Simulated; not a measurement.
# What CsPbCl3 (Pm-3m) distorts into, part 2 of 2

Wanted: the energy along a soft mode of CsPbCl3 (Pm-3m) and the structure at the end.

DFT PBEsol, scalar-relativistic, plane waves, PAW; PAW set soft_1.

So far, highest frequency on the path or at a solved wavevector (cm⁻¹): step 2 (the dispersion) 263. Also lowest frequency on the path (cm⁻¹): step 2 -47.9.

## Step 6: Relaxing from the distorted cell

Starting from the lowest point found, all atoms and the cell are let go, so that strain and other modes of the same symmetry can join in.

Contents of input.yaml:

```yaml
crystal:
  lattice:
    - [-5.6186639858, 0.0, 0.0]
    - [0.0, -5.6186639858, -5.6186639858]
    - [0.0, -5.6186639858, 5.6186639858]
  atoms:
    - { symbol: Cs, position: [0.0, 0.5, 0.5] }
    - { symbol: Cs, position: [0.0, 0.0, 0.0] }
    - { symbol: Pb, position: [0.5, 0.0, 0.5] }
    - { symbol: Pb, position: [0.5, 0.5, 0.0] }
    - { symbol: Cl, position: [0.5, 0.3033934759, 0.3033934759] }
    - { symbol: Cl, position: [0.5, 0.6966065241, 0.6966065241] }
    - { symbol: Cl, position: [0.0, 0.0, 0.5] }
    - { symbol: Cl, position: [0.0, 0.5, 0.0] }
    - { symbol: Cl, position: [0.5, 0.1966065241, 0.8033934759] }
    - { symbol: Cl, position: [0.5, 0.8033934759, 0.1966065241] }
kpoints:
  mp_grid: { grid: [6, 6, 6] }
hamiltonian:
  xc: pbesol
  pseudopotentials: { kind: paw, paw: { folder: soft_1 }, xc_functional: pbe }
scf:
  occupations: { method: fixed }
output:
  forces: true
  stress: true
  eigenvalues: true
relax:
  adjacent_minimum: "off"
  f_tol: 0.002
  max_steps: 120
  cell: { stress_tol: 0.03 }
```

Launch:

```console
dft run input.yaml --threads 4 --pin off --max-ram 10240MiB --backend cpu --events-out ev --progress --plain --runs-dir out
```

Numbers of over 12 decimals in the logs are rounded to 6 here.

The log of the run:

```text
[...]
Crystal: 10 atoms, lattice volume = 354.756 Å³
Basis set: ecut = 420 eV, 6899 PW (Γ), exchange–correlation on 80×108×108 points (8 copies of the dense FFT grid, shifted against one another)
Bands: 54, of which v1, the nominal top of the filled ones, is band 44 counted from 1 (43 counted from 0)
Symmetry: 16 space group operations
[...]
k-points: 40 of 216
[...]
SCF iter   1: F=—  HF=-41068.471550 eV  |F-HF|=—  |Δ(HF+E_count)|=         —  Δρ=2.46e-2  dr2=5.01e0  ethr=3.10e-3  ⟨swp⟩=5.8  Hψ=8256  notcnv=0  defer=273
[...]
SCF iter   8: F=-41066.062164 eV  HF=-41066.062164 eV  |F-HF|=2.21e-8  |Δ(HF+E_count)|=   1.09e-7  Δρ=2.01e-6  dr2=2.07e-8  ethr=1.14e-10  ⟨swp⟩=19.9  Hψ=15443  notcnv=0
SCF 1 converged in 8 iterations: F = -41066.062164 eV  dr2 = 2.07e-8
[...]
relax step   1: F+E_penalty+E_count = -41066.06216448 eV  Δ(F+E_penalty+E_count) = +0.000e0 eV  max|allowed force component| = 5.207e-3 eV/Å  Δτ_max = 0.0000 Å  P = -0.482 GPa  Ω = 354.756 Å³  (8 SCF iters, dr2 threshold 1.00e-7 eV, accepted)
Crystal: 10 atoms, lattice volume = 349.509 Å³
Basis set: ecut = 420 eV, 6803 PW (Γ), exchange–correlation on 80×108×108 points (8 copies of the dense FFT grid, shifted against one another)
[...]
iter 1 solved again at ethr=2.27e-6 eV; its pass at ethr=3.10e-3 eV (dr2=1.99e-3 eV) is discarded
[...]
SCF iter   5: F=-41066.089990 eV  HF=-41066.089990 eV  |F-HF|=1.31e-7  |Δ(HF+E_count)|=   1.78e-6  Δρ=5.53e-6  dr2=1.11e-7  ethr=1.14e-9  ⟨swp⟩=15.8  Hψ=14259  notcnv=0
the search or the solves at the SCF's close seem to have found levels that the self-consistency loop had missed (the run counts 1). By its estimate they hold under 1e-12 electrons; where the run keeps them, the occupations were computed again with them
SCF 2 converged in 5 iterations: F = -41066.089990 eV  dr2 = 1.11e-7
[...]
relax step   2: F+E_penalty+E_count = -41066.08999010 eV  Δ(F+E_penalty+E_count) = -2.783e-2 eV  max|allowed force component| = 1.753e-2 eV/Å  Δτ_max = 0.0137 Å  P = -0.184 GPa  Ω = 349.509 Å³  energy of the carried Pulay correction = +2.501e-4 eV  (5 SCF iters, dr2 threshold 1.00e-6 eV, accepted)
Crystal: 10 atoms, lattice volume = 345.011 Å³
Basis set: ecut = 420 eV, 6723 PW (Γ), exchange–correlation on 80×108×108 points (8 copies of the dense FFT grid, shifted against one another)
[...]
SCF iter   6: F=-41066.102839 eV  HF=-41066.102839 eV  |F-HF|=4.87e-10  |Δ(HF+E_count)|=   6.13e-7  Δρ=3.57e-6  dr2=4.73e-8  ethr=3.73e-10  ⟨swp⟩=16.5  Hψ=14087  notcnv=0
SCF 3 converged in 6 iterations: F = -41066.102839 eV  dr2 = 4.73e-8
[...]
relax step   3: F+E_penalty+E_count = -41066.10283855 eV  Δ(F+E_penalty+E_count) = -1.285e-2 eV  max|allowed force component| = 2.722e-2 eV/Å  Δτ_max = 0.0503 Å  P = +0.032 GPa  Ω = 345.011 Å³  energy of the carried Pulay correction = +4.696e-4 eV  (6 SCF iters, dr2 threshold 3.28e-7 eV, accepted)
[...]
relax step   4: F+E_penalty+E_count = -41066.10535568 eV  Δ(F+E_penalty+E_count) = -2.517e-3 eV  max|allowed force component| = 1.512e-3 eV/Å  Δτ_max = 0.0482 Å  P = +0.025 GPa  Ω = 343.933 Å³  energy of the carried Pulay correction = +5.229e-4 eV  (6 SCF iters, dr2 threshold 4.63e-8 eV, accepted)
[...]
relax step   5: F+E_penalty+E_count = -41066.10536784 eV  Δ(F+E_penalty+E_count) = -1.216e-5 eV  max|allowed force component| = 1.683e-4 eV/Å  Δτ_max = 0.0020 Å  P = -0.004 GPa  Ω = 344.259 Å³  energy of the carried Pulay correction = +5.067e-4 eV  (5 SCF iters, dr2 threshold 2.54e-9 eV, accepted)
[...]
SCF iter   4: F=-41066.104918 eV  HF=-41066.104918 eV  |F-HF|=6.55e-11  |Δ(HF+E_count)|=   4.19e-8  Δρ=1.28e-7  dr2=3.19e-11  ethr=1.00e-12  ⟨swp⟩=19.4  Hψ=17967  notcnv=0
SCF 6 converged in 4 iterations: F = -41066.104918 eV  dr2 = 3.19e-11
relax step   6: F+E_penalty+E_count = -41066.10491773 eV  Δ(F+E_penalty+E_count) = +4.501e-4 eV  max|allowed force component| = 1.421e-4 eV/Å  Δτ_max = 0.0000 Å  P = -0.005 GPa  Ω = 344.259 Å³  stress off target by 6.80e-3 GPa  SCF on the basis re-selected at this cell (its energy is not comparable with the rows above)  (4 SCF iters)
basis re-selected at this cell: Δ(F+E_penalty+E_count) = +4.501e-4 eV, ΔP = -0.001 GPa vs the last step (what re-selecting the basis moved, of the pressure what is left beyond the Pulay correction that the steps carried, after the strain that the cell walked since its last selection, with what the two solves' SCF thresholds leave and, on support functions, any second-order correction that the steps lacked; it is no m [...]
SCF converged after 4 iterations
Free energy (F): -41066.104918 eV
[...]
Internal energy: -41066.104918 eV  (E = F + TS)
E sigma→0 (E₀):  -41066.104918 eV
Fermi energy:    3.809302 eV
[...]
--- Forces (eV/Å), atoms counted from 1 ---
  atom   1  Cs    -0.00000000    -0.00000000     0.00000000
  atom   2  Cs    -0.00000000     0.00000000     0.00000000
  atom   3  Pb    -0.00000000     0.00000000     0.00000000
  atom   4  Pb    -0.00000000     0.00000000    -0.00000000
  atom   5  Cl     0.00000000     0.00014213     0.00000000
  atom   6  Cl     0.00000000    -0.00014213    -0.00000000
  atom   7  Cl     0.00000000    -0.00000000     0.00000000
  atom   8  Cl     0.00000000    -0.00000000    -0.00000000
  atom   9  Cl     0.00000000     0.00000000    -0.00014213
  atom  10  Cl     0.00000000    -0.00000000     0.00014213
  max |Σ_I F_I| component: 1.08e-19 eV/Å
--- Stress (GPa, compression-positive) ---
       -0.006803      -0.000000      -0.000000
       -0.000000      -0.004322      -0.000000
       -0.000000      -0.000000      -0.004322
  P = ⅓ Tr σ = -0.0051 GPa (-0.051 kbar)
--- Band table (eV; the first three rows and the last of 40) ---
  k-point 0: bands = [... 40 lower, 1.7821, 1.7821, 1.8403, 3.0999, 6.6483, 6.6483, 7.6785, 8.4564, ... 6 higher]
  k-point 1: bands = [... 40 lower, 1.6994, 1.7765, 1.9457, 2.8909, 6.8112, 6.8912, 7.8345, 8.5604, ... 6 higher]
  k-point 2: bands = [... 40 lower, 1.6583, 1.7486, 2.0134, 2.4481, 7.2714, 7.4613, 8.2046, 8.6947, ... 6 higher]
  k-point 39: bands = [... 40 lower, 1.8586, 1.8586, 3.0600, 3.0600, 6.3937, 6.3937, 6.5297, 6.5297, ... 6 higher]
--- Relaxed structure (5 steps of the walk, 5 accepted, 1 SCFs on fresh bases) ---
  F+E_penalty+E_count = -41066.10491773 eV   max|allowed force component| = 1.421e-4 eV/Å   (the final SCF, on the basis selected at the relaxed cell)
  cell:  # Å, volume = 344.2586 Å³
    - [-5.696224, 0, 0]
    - [0, -5.497103, -5.497103]
    - [0, -5.497103, 5.497103]
  atoms:
    - { symbol: Cs, position: [0, 0.5, 0.5] }
    - { symbol: Cs, position: [0, 0, 0] }
    - { symbol: Pb, position: [0.500000, 0.0, 0.5] }
    - { symbol: Pb, position: [0.500000, 0.5, 0.0] }
    - { symbol: Cl, position: [0.500000, 0.313551, 0.313551] }
    - { symbol: Cl, position: [0.500000, 0.686449, 0.686449] }
    - { symbol: Cl, position: [0, 0.0, 0.5] }
    - { symbol: Cl, position: [0, 0.5, 0.0] }
    - { symbol: Cl, position: [0.500000, 0.186449, 0.813551] }
    - { symbol: Cl, position: [0.500000, 0.813551, 0.186449] }
```

The job ended after 79 s (4 threads of Arm Neoverse V1, shared host; peak memory 1.1 GiB).

Relaxation path:

```csv
step,energy less that of the first step (eV),largest force component (eV/Å),pressure (GPa),volume (Å³)
1,0.0000,0.0052,-0.48,354.76
2,-0.0278,0.0175,-0.18,349.51
3,-0.0407,0.0272,0.03,345.01
4,-0.0432,0.0015,0.02,343.93
5,-0.0432,0.0002,0.00,344.26
6*,-0.0428,0.0001,-0.01,344.26
```

Relaxation steps marked * repeat the geometry before them on a plane-wave basis chosen anew for their cell, so energy and pressure can jump there.

The run keeps the 16 symmetry operations that it works with, so distortions that break them were not tested.

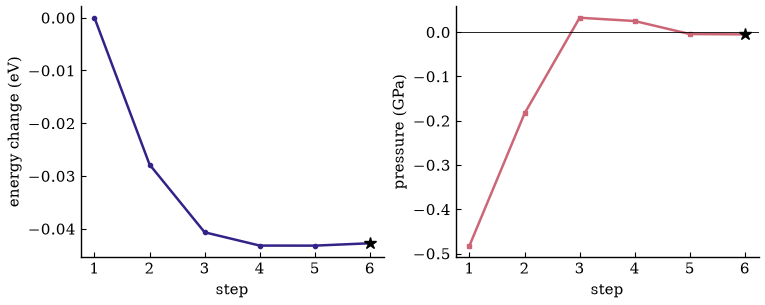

Energy and pressure along the relaxation. Stars mark steps on a basis chosen anew.

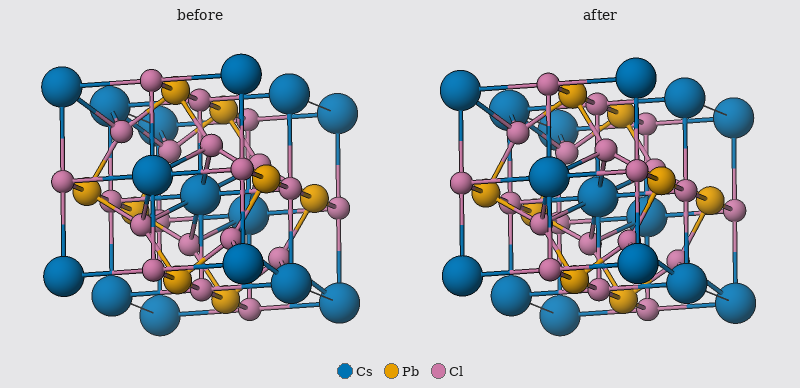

The structure before and after the relaxation, drawn at the same scale.

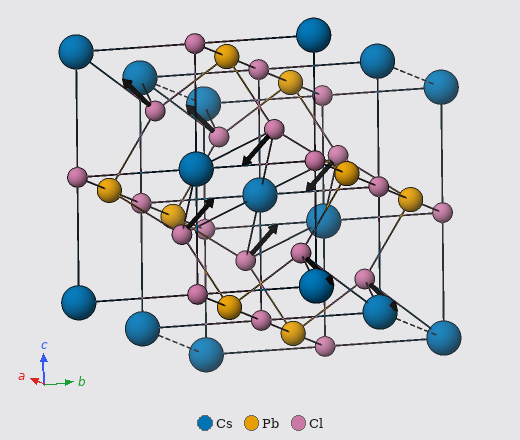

Displacements in the relaxation, exaggerated, measured against the changing cell; the longest in the cell stands for 0.11 Å. 2×1×1 cells are drawn. Some periodic images of atoms are drawn too.

```csv
cell as run,before,after,change
a (Å),5.619,5.696,+1.4 %
b (Å),7.946,7.774,-2.2 %
c (Å),7.946,7.774,-2.2 %
volume (Å³/atom),35.48,34.43,-3.0 %
```

The atoms that moved most (Å, as changes of fractional coordinates times the final cell):

```csv
atom,dx,dy,dz,length
Cl9,0.000,0.000,0.112,0.112
Cl10,0.000,0.000,-0.112,0.112
Cl5,0.000,-0.112,0.000,0.112
Cl6,0.000,0.112,0.000,0.112
```

The relaxed structure:

```cif
data_structure
_symmetry_space_group_name_H-M 'P 1'
_symmetry_Int_Tables_number 1
_cell_length_a 5.6962
_cell_length_b 7.7741
_cell_length_c 7.7741
_cell_angle_alpha 90.000
_cell_angle_beta 90.000
_cell_angle_gamma 90.000
_cell_volume 344.26
loop_
_atom_site_label
_atom_site_type_symbol
_atom_site_fract_x
_atom_site_fract_y
_atom_site_fract_z
_atom_site_occupancy
Cs1 Cs 0.00000 0.50000 0.50000 1
Cs2 Cs 0.00000 0.00000 0.00000 1
Pb3 Pb 0.50000 0.00000 0.50000 1
Pb4 Pb 0.50000 0.50000 0.00000 1
Cl5 Cl 0.50000 0.31355 0.31355 1
Cl6 Cl 0.50000 0.68645 0.68645 1
Cl7 Cl 0.00000 0.00000 0.50000 1
Cl8 Cl 0.00000 0.50000 0.00000 1
Cl9 Cl 0.50000 0.18645 0.81355 1
Cl10 Cl 0.50000 0.81355 0.18645 1
```

This step gave:

```
pressure          : -0.005149 GPa
gap on the k-mesh : 2.080 eV
volume per atom   : 34.43 Å³
```

The distorted start has space group P4/mbm; the relaxation ends in P4/mbm.

## Step 7: The new phase in its own primitive cell

The relaxed structure is symmetrised, reduced to its primitive cell and relaxed tightly, as its phonons need.

input.yaml, the sections that differ from step 6:

```yaml
crystal:
  lattice:
    - [7.7740775939, 0.0, 0.0]
    - [0.0, 7.7740775939, 0.0]
    - [0.0, 0.0, 5.696223979]
  atoms:
    - { symbol: Cs, position: [0.5, 0.0, 0.0] }
    - { symbol: Cs, position: [0.0, 0.5, 0.0] }
    - { symbol: Pb, position: [0.0, 0.0, 0.5] }
    - { symbol: Pb, position: [0.5, 0.5, 0.5] }
    - { symbol: Cl, position: [0.3135509447, 0.8135509447, 0.5] }
    - { symbol: Cl, position: [0.6864490553, 0.1864490553, 0.5] }
    - { symbol: Cl, position: [0.0, 0.0, 0.0] }
    - { symbol: Cl, position: [0.5, 0.5, 0.0] }
    - { symbol: Cl, position: [0.1864490553, 0.3135509447, 0.5] }
    - { symbol: Cl, position: [0.8135509447, 0.6864490553, 0.5] }
relax:
  adjacent_minimum: "off"
  f_tol: 0.001
  max_steps: 60
  cell: { stress_tol: 0.01 }
# kpoints, hamiltonian, scf, output: as in step 6
```

The log of the run:

```text
[...]
Crystal: 10 atoms, lattice volume = 344.259 Å³
Basis set: ecut = 420 eV, 6711 PW (Γ), exchange–correlation on 108×108×80 points (8 copies of the dense FFT grid, shifted against one another)
Bands: 54, of which v1, the nominal top of the filled ones, is band 44 counted from 1 (43 counted from 0)
Symmetry: 16 space group operations
[...]
k-points: 40 of 216
[...]
- { symbol: Cs, position: [0.0, 0.5, 0.0] }
    - { symbol: Pb, position: [0.0, 0.0, 0.5] }
    - { symbol: Pb, position: [0.5, 0.5, 0.5] }
    - { symbol: Cl, position: [0.3135509447, 0.813551, 0.5] }
    - { symbol: Cl, position: [0.686449, 0.186449, 0.5] }
    - { symbol: Cl, position: [0.0, 0.0, 0.0] }
    - { symbol: Cl, position: [0.5, 0.5, 0.0] }
    - { symbol: Cl, position: [0.186449, 0.3135509447, 0.5] }
    - { symbol: Cl, position: [0.813551, 0.686449, 0.5] }
[key lines of the parts left out:]
SCF converged after 6 iterations
Free energy (F): -41066.104918 eV
Fermi energy:    3.809303 eV
P = ⅓ Tr σ = -0.0051 GPa (-0.051 kbar)
```

Run time: 32 s. Hardware: 4 threads; peak memory 1.1 GiB.

Little changed from the start: no atom moved by 0.005 Å and no cell edge by 0.1 %.

This step gave:

```
direct gap on mesh : 2.080 eV
```

The largest force component left is 0.10 meV/Å and the pressure is -0.005 GPa, within the tolerances set. The cell now holds 34.43 Å³/atom.

## Step 8: The phases reached

The phases reached along the modes that were followed are set side by side.

Energies are those of the first relaxation, on the mesh of the frozen mode; space group, volume and gap are those of the last relaxation. Phases, by row:

| mode frozen in | space group | energy from parent (meV/atom) | volume (Å³/atom) | gap on mesh (eV) | lowest zone-centre optical mode (cm⁻¹) | largest shift (Å) |
| --- | --- | --- | --- | --- | --- | --- |
| parent | Pm-3m | 0 | 35.48 | 1.844 | – | – |
| q = (-0.5, -0.5, -0.5), 48i cm⁻¹ | I4/mcm | -14.52 | 34.41 | 2.086 | – | 0.701 |
| q = (-0.5, -0.5, -0.5), 48i cm⁻¹ | R-3c | -12.4 | 34.62 | 2.119 | – | 0.525 |
| q = (-0.5, -0.5, -0.5), 48i cm⁻¹ | Imma | -14.02 | 34.59 | 2.214 | – | 0.648 |
| q = (0, -0.5, -0.5), 47i cm⁻¹ | P4/mbm | -14.16 | 34.43 | 2.08 | – | 0.699 |

## Step 9: What came out

| Quantity | Value |
| --- | --- |
| unstable mode of the parent | q = (0, -0.5, -0.5), 48i cm⁻¹ |
| depth at the lowest point sampled | 9.88 meV/atom |
| largest atomic shift at that point | 0.6 Å |
| space group reached (within 0.01 Å) | P4/mbm |
| energy gained over the parent (first relaxation, on the mesh of the frozen mode) | 14.2 meV/atom |
| volume per atom, phase reached | 34.4 Å³ |
| gap on the k-mesh, phase reached | 2.08 eV |

Along this mode the structure falls into P4/mbm, 14.2 meV/atom below the parent. At the parent's cell the well is 9.883 meV/atom deep on the steps tried, with its lowest point at a shift of 0.6 Å. That is the last step tried, so the steps alone don't bracket the bottom of the well. Relaxing atoms and cell changes the gain by +4.27 meV/atom against the lowest step (energies at zero smearing). The modes of the phase reached were not computed on this path. Of the 4 patterns followed to their end from this parent, this one ends 0.361 meV/atom above the lowest, I4/mcm. Another end point lies within 1 meV/atom; how such a difference moves with mesh and cutoff was not tested. Each path keeps the symmetry of its pattern, so a lower phase may lie along a pattern not tried. Spin-orbit coupling is left out, which can matter for the heavy elements here. The PAW files were made for PBE and serve the other functionals too.

[Logs are printed without paths, hosts, clocks, repeated set-up lines and the standing remarks that a program may print on its own settings, such as how far it seeks lower states.]

[Hosts, paths, dates, database ids (printed as entryN), source tags and the programs' standing remarks are cut or masked in the printed files.]
